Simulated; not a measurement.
## Cost against accuracy in the optics of TiSi2 (Zhiqinite)

How far do the settings move the optical read-outs of TiSi2 (Zhiqinite)? The cell comes from an older database entry, whose edges can differ from later determinations, mostly by under a per cent.

Method: DFT, PBE, plane-wave PAW, default files, scalar-relativistic, independent-particle optical response without local fields.

The database entry behind the starting cell is an old determination (1939), so it need not match the best structure at ambient conditions.

**1. Starting point**

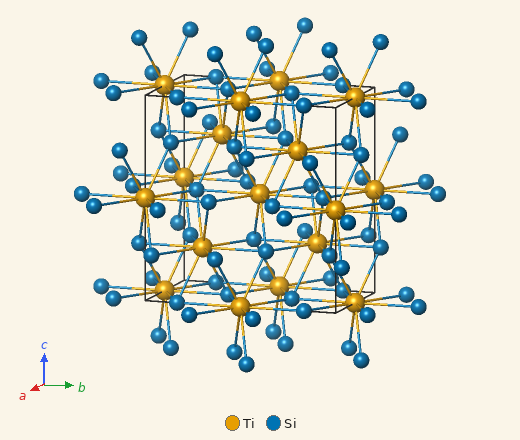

The starting structure, seen slightly off an axis (titanium orange, silicon blue). This picture shows the conventional cell, with its axes. Some periodic images of atoms are drawn too.

Structure file:

```cif
data_structure
_symmetry_space_group_name_H-M 'P 1'
_symmetry_Int_Tables_number 1
_cell_length_a 5.9261
_cell_length_b 4.8842
_cell_length_c 4.7595
_cell_angle_alpha 75.818
_cell_angle_beta 53.042
_cell_angle_gamma 51.140
_cell_volume 83.76
loop_
_atom_site_label
_atom_site_type_symbol
_atom_site_fract_x
_atom_site_fract_y
_atom_site_fract_z
_atom_site_occupancy
Ti1 Ti 0.50000 0.50000 0.50000 1
Ti2 Ti 0.75000 0.75000 0.75000 1
Si3 Si 0.83300 0.16700 0.83300 1
Si4 Si 0.16700 0.83300 0.16700 1
Si5 Si 0.41700 0.08300 0.41700 1
Si6 Si 0.08300 0.41700 0.08300 1
```

**2. Spectrum**

The spectrum is a sum over vertical transitions between filled and empty bands at the fixed density, so many empty bands are needed.

File input.yaml:

```yaml
crystal:
  lattice:
    - [0.0, 4.118, 4.2615]
    - [2.3865, 0.0, 4.2615]
    - [2.3865, 4.118, 0.0]
  atoms:
    - { symbol: Ti, position: [0.5, 0.5, 0.5] }
    - { symbol: Ti, position: [0.75, 0.75, 0.75] }
    - { symbol: Si, position: [0.833, 0.167, 0.833] }
    - { symbol: Si, position: [0.167, 0.833, 0.167] }
    - { symbol: Si, position: [0.417, 0.083, 0.417] }
    - { symbol: Si, position: [0.083, 0.417, 0.083] }
kpoints:
  mp_grid: { grid: [6, 6, 6] }
scf:
  occupations: { method: fermi_dirac, width: 0.05 }
hamiltonian:
  xc: pbe
  pseudopotentials: { kind: paw }
output:
  optics:
    e_range: [0, 30]
    de: 0.05
    sigma: 0.2
    drude_damping: 0.2
    nscf_kmesh: { grid: [8, 8, 8] }
    bands: { spectra_wanted_up_to: 22 }
```

Command:

```
> dft run input.yaml --threads 4 --pin off --max-ram 8192MiB --backend cpu --events-out ev --progress --plain --runs-dir out
```

Numbers of over 12 decimals in the logs are rounded to 6 here.

Output:

```text
[...]
Crystal: 6 atoms, lattice volume = 83.761 Å³
Basis set: ecut = 420 eV, 1617 PW (Γ)
Bands: 26, of which v1, the nominal top of the filled ones, is band 20 counted from 1 (19 counted from 0)
[...]
Space group: Fddd (ITA 70), of the structure as read, at distance tolerance 4.4e-5 Å
k-points: 46 of 216
[...]
SCF 1 converged in 8 iterations: F = -7545.937679 eV  dr2 = 4.93e-12
[...]
SCF converged after 8 iterations
Free energy (F): -7545.937679 eV
[...]
Fermi energy:    12.742495 eV
[...]
(head of the table of spectra)
# intraband_term = drude
# n_periodic_directions = 3
# eps1_interband_at_0(xx yy zz xy xz yz) = 78.099818 90.717976 73.410831 0.000000 0.000000 0.000000
# eps1_interband_at_0_completed(xx yy zz) = 78.125303 90.744823 73.436062
# k_sum = mesh_cells
# eps2_relative_error = 0.0006
# drude_weight_relative_error = 0.0088
# eps1_interband_at_0_relative_error = 0.0064
# f_sum_interband_n_eff(xx yy zz) = 27.896827 27.793205 28.164786
# f_sum_interband_n_eff_momentum_only(xx yy zz) = 25.836134 25.794741 26.022622
# fermi_ev = 12.675728
# fermi_mp_grid = 8 8 8
# fermi_mp_shift = 0 0 0
# occupation_method = fermi_dirac
# smearing_width_ev = 5e-2
# drude_damping_ev = 2e-1
# drude_plasma_energy_squared_ev2(xx yy zz xy xz yz) = 27.350281 26.639048 23.828407 0.000000 0.000000 0.000000
# drude_plasma_energy_ev(xx yy zz) = 5.229750 5.161303 4.881435
# f_sum_intraband_n_eff(xx yy zz) = 1.661451 1.618245 1.447507
# f_sum_n_eff(xx yy zz) = 29.558278 29.411450 29.612293 of n_electrons = 40.000000
```

It took 88 s on 4 threads of Arm Neoverse V2, shared host; peak memory 2.2 GiB.

Numbers from this step:

- main peak of the optical conductivity above 1 eV, first axis: 5.154 eV
- centre of weight of the strongest loss peak in the window: 18.65 eV
- Drude plasma energy, first axis: 5.230 eV
- bands summed: 72
- spectra valid up to: 27.94 eV
- program's estimate of the k-sum error in Im epsilon: 0.06 %
- electrons in the f-sum: 29.56

The Im ε has structure finer than the step of the table below, so its rows give means over 1 eV, whole bins alone (the curve runs from 0.3 to 27.1 eV). Peaks (eV: height): E ∥ x 1.4: 27.1, 3.0: 23.2, 5.0: 23.0; E ∥ y 2.1: 23.7, 4.8: 23.8; E ∥ z 3.8: 27.1.

Im ε against photon energy; means over each step:

```
photon energy (eV)   E ∥ x   E ∥ y   E ∥ z
                 1    27.3    35.1    34.8
                 2    19.3    21.4    20.5
                 3    20.4    16.6    21.2
                 4    20.5    16.8    24.8
                 5    22.2    21.9    20.0
                 6    14.8    15.3    12.8
                 7    6.46    6.11    6.45
                 8    3.25    3.27    3.02
                 9    1.95    1.92    1.76
                10    1.04    1.19    1.15
                11   0.694   0.889   0.854
                12   0.448   0.579   0.570
                13   0.315   0.413   0.404
                14   0.228   0.321   0.293
                15   0.186   0.221   0.210
                16   0.139   0.157   0.150
                17   0.115   0.127   0.130
                18  0.0839  0.0983   0.111
                19  0.0741  0.0823  0.0987
                20  0.0738  0.0783   0.102
                21  0.0720  0.0697  0.0915
                22  0.0666  0.0660  0.0750
                23  0.0657  0.0701  0.0675
                24  0.0642  0.0695  0.0633
                25  0.0695  0.0596  0.0654
                26  0.0700  0.0598  0.0597
```

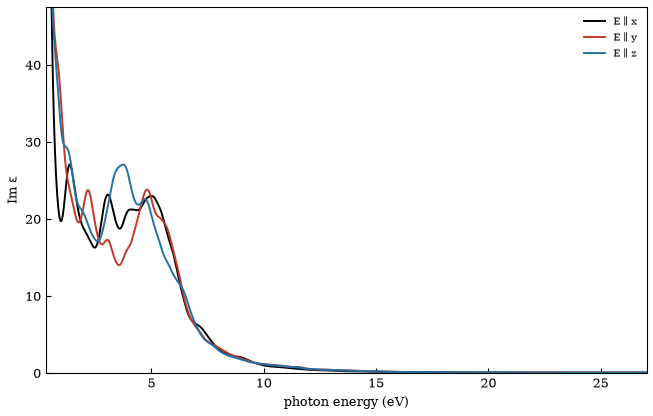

Im ε, plotted against photon energy.

**3. Bands of the ground state alone**

Transitions reach only as high as the empty bands summed, and the bands left out also lower the static response.

input.yaml, as its differences from that of step 2:

```diff
@@ -16,2 +16,3 @@
   occupations: { method: fermi_dirac, width: 0.05 }
+  n_extra_bands: 18
 hamiltonian:
@@ -26,2 +27,2 @@
     nscf_kmesh: { grid: [8, 8, 8] }
-    bands: { spectra_wanted_up_to: 22 }
+    bands: scf
```

Output:

```text
[...]
Crystal: 6 atoms, lattice volume = 83.761 Å³
Basis set: ecut = 420 eV, 1617 PW (Γ)
Bands: 38, of which v1, the nominal top of the filled ones, is band 20 counted from 1 (19 counted from 0)
[...]
k-points: 46 of 216
[...]
SCF 1 converged in 8 iterations: F = -7545.937679 eV  dr2 = 1.61e-12
[...]
SCF converged after 8 iterations
Free energy (F): -7545.937679 eV
[...]
Fermi energy:    12.742495 eV
[...]
(head of the table of spectra)
# intraband_term = drude
# n_periodic_directions = 3
[...]
# k_sum = mesh_cells
# eps2_relative_error = 0.0011
# drude_weight_relative_error = 0.0100
# eps1_interband_at_0_relative_error = 0.0064
# f_sum_interband_n_eff(xx yy zz) = 25.825101 25.631846 26.013422
# f_sum_interband_n_eff_momentum_only(xx yy zz) = 24.295027 24.043074 24.473117
# fermi_ev = 12.675771
# fermi_mp_grid = 8 8 8
# fermi_mp_shift = 0 0 0
# occupation_method = fermi_dirac
# smearing_width_ev = 5e-2
# drude_damping_ev = 2e-1
[...]
# drude_plasma_energy_ev(xx yy zz) = 5.230253 5.162099 4.881786
# f_sum_intraband_n_eff(xx yy zz) = 1.661770 1.618744 1.447715
# f_sum_n_eff(xx yy zz) = 27.486872 27.250591 27.461137 of n_electrons = 40.000000
# n_bands = 38
```

It took 33 s on 4 threads; peak memory 1.5 GiB; 2.2 min of CPU time.

Read-outs, printed or worked out from the files:

- main peak of the optical conductivity above 1 eV, first axis: 5.153 eV
- bands summed: 38
- spectra valid up to: 7.888 eV
- program's estimate of the k-sum error in Im epsilon: 0.11 %
- electrons in the f-sum: 27.49

The runs together, line E ∥ x. Table of Im ε, E ∥ x by photon energy; read off at these points:

| photon energy (eV) | base run | bands of the ground state alone |
| --- | --- | --- |
| 1.4 | 26.9 | 27.0 |
| 2.0 | 18.6 | 18.6 |
| 3.0 | 23.0 | 23.0 |
| 4.0 | 21.2 | 21.2 |
| 5.0 | 23.0 | 23.0 |
| 6.0 | 15.2 | 15.2 |
| 8.0 | 3.07 | - |
| 10.0 | 0.997 | - |
| 12.0 | 0.437 | - |
| 14.0 | 0.228 | - |
| 16.0 | 0.138 | - |
| 18.0 | 0.0830 | - |
| 20.0 | 0.0731 | - |
| 22.0 | 0.0666 | - |
| 24.0 | 0.0636 | - |
| 26.0 | 0.0700 | - |

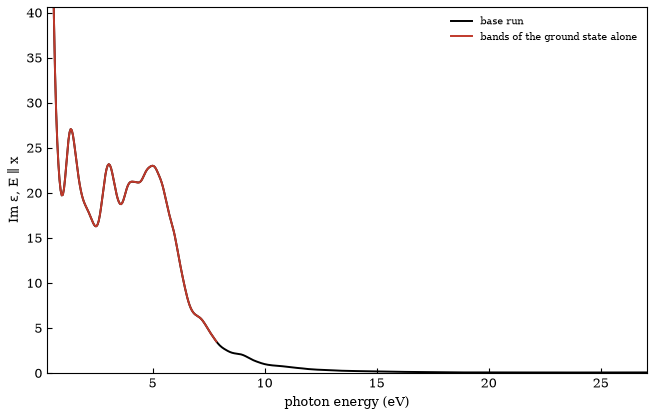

Im ε, E ∥ x against photon energy.

The conductivity's main peak above 1 eV stays at 5.15 eV and the Drude plasma energy along the first axis stays at 5.23 eV, in 38 % of the base run's time.

**4. Settings drawn wide**

A setting or two is moved away from the usual value to see whether the spectrum cares.

input.yaml, as its differences from that of step 3:

```diff
@@ -13,6 +13,5 @@
 kpoints:
-  mp_grid: { grid: [6, 6, 6] }
+  mp_grid: { grid: [5, 5, 5] }
 scf:
   occupations: { method: fermi_dirac, width: 0.05 }
-  n_extra_bands: 18
 hamiltonian:
@@ -27,2 +26,2 @@
     nscf_kmesh: { grid: [8, 8, 8] }
-    bands: scf
+    bands: { spectra_wanted_up_to: 22 }
```

Output:

```text
[...]
Crystal: 6 atoms, lattice volume = 83.761 Å³
Basis set: ecut = 420 eV, 1617 PW (Γ)
Bands: 26, of which v1, the nominal top of the filled ones, is band 20 counted from 1 (19 counted from 0)
Symmetry: 8 space group operations
[...]
k-points: 27 of 125
[...]
SCF iter   1: F=—  HF=-7545.877598 eV  |F-HF|=—  |Δ(HF+E_count)|=         —  Δρ=4.10e-3  dr2=1.83e-2  ethr=1.77e-3  ⟨swp⟩=6.2  Hψ=3513  notcnv=0
[...]
SCF iter   8: F=-7545.875575 eV  HF=-7545.875575 eV  |F-HF|=1.82e-12  |Δ(HF+E_count)|=  1.82e-11  Δρ=7.58e-8  dr2=3.94e-12  ethr=1.00e-12  ⟨swp⟩=4.7  Hψ=1769  notcnv=0
SCF 1 converged in 8 iterations: F = -7545.875575 eV  dr2 = 3.94e-12
[...]
NSCF: frozen V_eff on 95 k-points
output.optics: what the bands over the 72 summed would add to eps1, eps2 and the energy-loss function is held between a lower and an upper bound (12 Lanczos steps). eps1, eps2 and their loss function (loss_summed_bands) are given on every row as the summed bands alone make them. Along an axis, on a row where the two bounds hold the loss function to about 1 % of the greater of itself and 0.5 % of |1/eps|, its cell (loss_completed) is given, with the completed eps1 and eps2 that it is formed of (a cell that is left empty reads nan in the table and null in the record). The two bounds hold it so along every axis on all 541 rows up to 27.050 eV. [rest of the remark cut]
SCF converged after 8 iterations
Free energy (F): -7545.875575 eV
[...]
Internal energy: -7545.854699 eV  (E = F + TS)
E sigma→0 (E₀):  -7545.865137 eV
Entropy (-TS):   -0.020876 eV (-3.479 meV/atom)
Fermi energy:    12.592022 eV
[...]
--- Band table (eV; the first three rows and the last of 27) ---
  k-point 0: bands = [... 16 lower, 10.4254, 10.7287, 10.9535, 11.1628, 11.7338, 14.6899, 15.8826, 15.9838, ... 2 higher]
  k-point 1: bands = [... 16 lower, 10.7062, 10.9327, 11.4122, 11.5245, 12.0017, 14.2749, 15.4348, 15.5755, ... 2 higher]
  k-point 2: bands = [... 16 lower, 10.5978, 11.5107, 12.4371, 12.5524, 13.3557, 13.7725, 14.7254, 15.0771, ... 2 higher]
  k-point 26: bands = [... 16 lower, 10.8193, 11.2520, 11.6171, 11.6568, 13.7368, 13.8198, 14.2947, 15.0731, ... 2 higher]
```

Run time: 75 s. Hardware: 4 threads; peak memory 2.2 GiB; 4.9 min of CPU time.

In the SCF lines HF is the Harris–Foulkes energy and dr2 the Hartree energy of the density residual, in eV; the loop may stop once dr2 is under the threshold and the program's other checks hold. Hψ counts applications of the Hamiltonian.

The run finished with changed settings (kpoints.mp_grid.grid = [5, 5, 5]); it serves as a test.

The conductivity's main peak above 1 eV hardly moves (5.154 to 5.161 eV), the Drude plasma energy along the first axis stays at 5.23 eV and the centre of weight of the strongest loss peak stays at 18.7 eV, at about the same cost.

The Im ε, E ∥ x has structure finer than the step of the table below, so its rows give means over 2 eV, whole bins alone (the curve runs from 0.3 to 27.1 eV). Peaks (eV: height): sound run 1.4: 27.1, 3.0: 23.2, 5.0: 23.0; this run 1.4: 27.2, 3.0: 23.2, 5.0: 23.0.

The runs together, line E ∥ x. The Im ε, E ∥ x by photon energy; means over each step:

```
photon energy (eV)  sound run  this run
                 2       20.7      20.7
                 4       21.2      21.2
                 6       14.7      14.7
                 8       3.59      3.59
                10       1.15      1.15
                12      0.467     0.467
                14      0.234     0.234
                16      0.144     0.143
                18     0.0870    0.0869
                20     0.0740    0.0740
                22     0.0670    0.0671
                24     0.0663    0.0664
                26     0.0706    0.0706
```

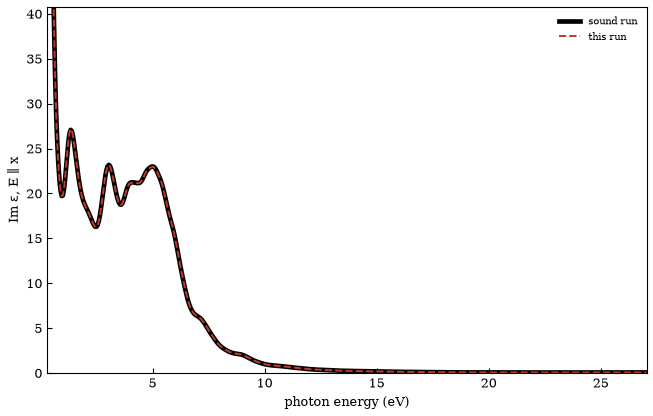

Im ε, E ∥ x against photon energy.

(Continued in part 2 of 2.)

[Logs are printed without paths, hosts, clocks, repeated set-up lines and the standing remarks that a program may print on its own settings, such as how far it seeks lower states.]

[Hosts, paths, dates, database ids (printed as entryN), source tags and the programs' standing remarks are cut or masked in the printed files.]
